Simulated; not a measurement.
## Electronic structure of CeSb in real space

```cif
data_structure
_symmetry_space_group_name_H-M 'P 1'
_symmetry_Int_Tables_number 1
_cell_length_a 6.3561
_cell_length_b 6.3561
_cell_length_c 6.3561
_cell_angle_alpha 90.000
_cell_angle_beta 90.000
_cell_angle_gamma 90.000
_cell_volume 256.78
loop_
_atom_site_label
_atom_site_type_symbol
_atom_site_fract_x
_atom_site_fract_y
_atom_site_fract_z
_atom_site_occupancy
Ce1 Ce 0.00000 0.00000 0.00000 1
Ce2 Ce 0.50000 0.50000 0.00000 1
Ce3 Ce 0.50000 0.00000 0.50000 1
Ce4 Ce 0.00000 0.50000 0.50000 1
Sb1 Sb 0.50000 0.00000 0.00000 1
Sb2 Sb 0.00000 0.50000 0.00000 1
Sb3 Sb 0.00000 0.00000 0.50000 1
Sb4 Sb 0.50000 0.50000 0.50000 1
```

Space group Fm-3m; computed pressure about −4 GPa in this cell; the SCF solution may not be the lowest one; no Hubbard U on the f states and no spin–orbit coupling; spin-polarised.

Method: Kohn-Sham DFT of a periodic cell, LDA, built-in PAW.

In a PAW calculation such maps are meaningful between the atoms, not at the nuclei.

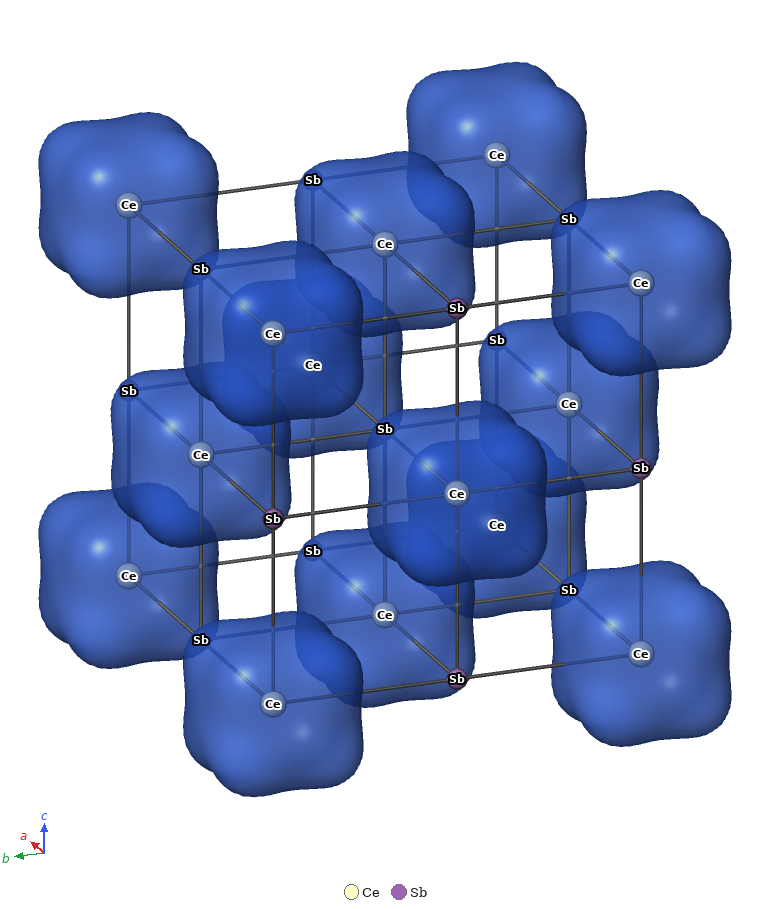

Figure 1. Isosurface of the spin density at +0.004 e/Å³ (blue), seen at an oblique angle. Sticks mark near contacts.

Q: Describe the spin distribution.

A: The spin density sits on Ce: +0.8 μB (×4) in one cell of 8 atoms: parallel moments, as they must be, since the calculation's own cell holds one magnetic site. The cell of the calculation (2 atoms) carries 0.8 μB of net spin moment.

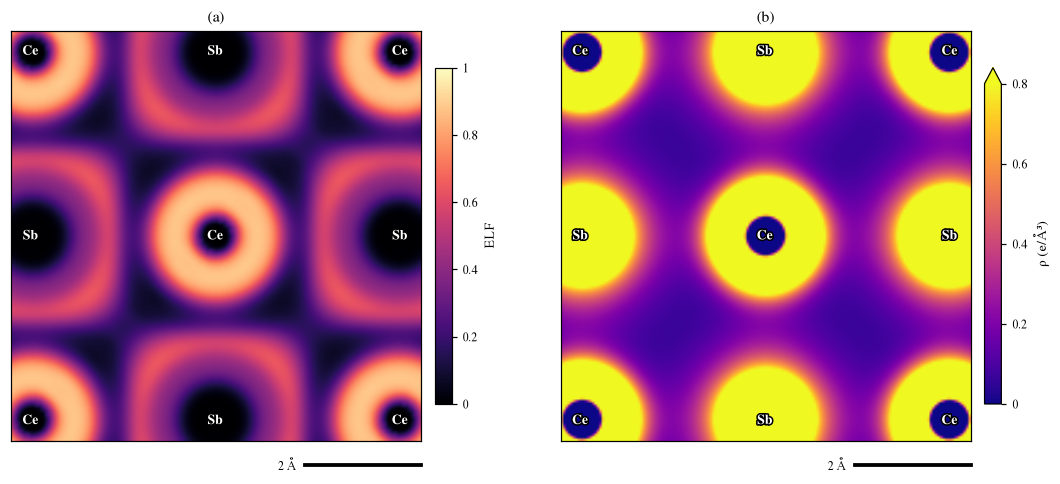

Figure 2. (a) electron localisation function; (b) valence electron density on the (100) plane of the conventional cell.

Q: What do the fields say about this system?

A: The section cuts through Ce and Sb sites.
Ce–Sb (3.18 Å): ρ at the midpoint is about 0.22 e/Å³; the ELF peaks at about 0.55 in the valence shell of Sb, 1.3 Å from its nucleus, and drops to about 0.25 between the two atoms; no localised pair shows between them.
Between the atoms the lowest density in this plane is 0.07 e/Å³.
The features right at Ce lie inside the PAW spheres, where the map follows smoothed inner orbitals and isn't to be read closely.

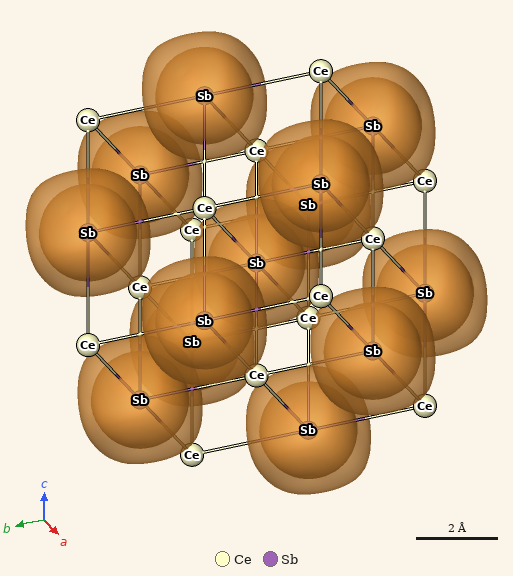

Figure 3. Isosurface of the electron localisation function at 0.55 (orange), seen at an oblique angle. Only the valence region is drawn (cores and ρ < 0.01 e/Å³ removed). Sticks mark near contacts.

Q: Where are the electrons localised?

A: At this value the surface marks out four regions wrapped around Sb (the valence shell of each), counted in one cell of 8 atoms. Any copies at cell faces, edges or corners count once.

Cost: the LDA single point behind this (2 atoms in its input) took 2 s on 2 threads of Intel Xeon Platinum 8581C (Emerald Rapids), with a peak memory of 0.46 GiB. Launch command: `dft run input.yaml --threads 2 --pin off --max-ram 5120MiB --backend cpu --events-out ev --progress --plain --runs-dir out`. The host was shared, and the program was a development build.
